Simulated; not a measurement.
# CuCl: the best doping with holes

CuCl in the hexagonal space group P6₃mc; a = 3.716 Å and c = 6.184 Å, at 300 K. The bands were computed in the unnamed code with PBEsol on 18 × 18 × 10 k-points. The Boltzmann equation is solved for rigid bands with a constant relaxation time τ. The cell was relaxed with the same functional.

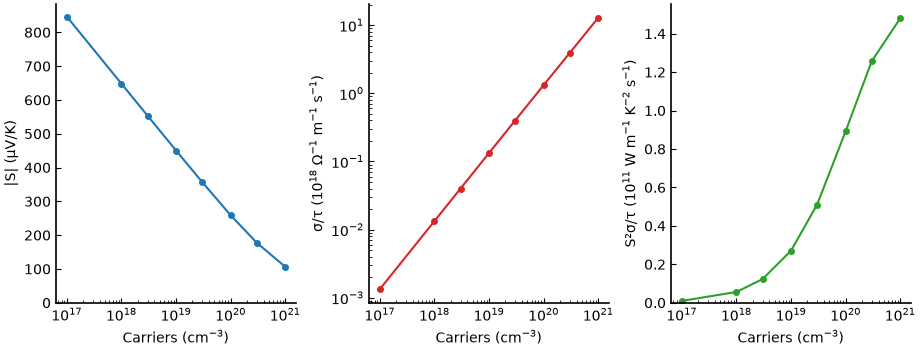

More holes conduct better but lower |S|; S²σ weighs the two. Here S²σ/τ still rises at 10²¹ cm⁻³, the heaviest doping shown, where |S| is 106 µV/K. To turn this into a power factor one needs τ, which these bands don't give: with τ = 10 fs it would be 15 µW cm⁻¹ K⁻². Dopants may not dissolve in such amounts. This is not the usual form of CuCl, which has the space group F4̄3m.

Wall times in the study that this comes from, which may hold more runs than are used here (unnamed code, PBEsol, CuCl, 4 atoms, cutoff 420 eV), all on 2 threads of Intel Xeon 6975P-C (Granite Rapids), shared host:

| run | k-mesh | dense mesh | runs | wall time |
| --- | --- | --- | --- | --- |
| SCF | 6×6×4 | – | 1 | 1.7 s |
| cell relaxation | 12×12×6 | – | 3 | 8.8 to 29 s each |
| SCF | 12×12×6 | – | 1 | 4.3 s |
| SCF, dense-mesh levels and bands, from a saved state | 12×12×6 | 18×18×10 | 1 | 12 s |
| SCF and states at listed k-points, from a saved state | 12×12×6 | – | 1 | 7.6 s |
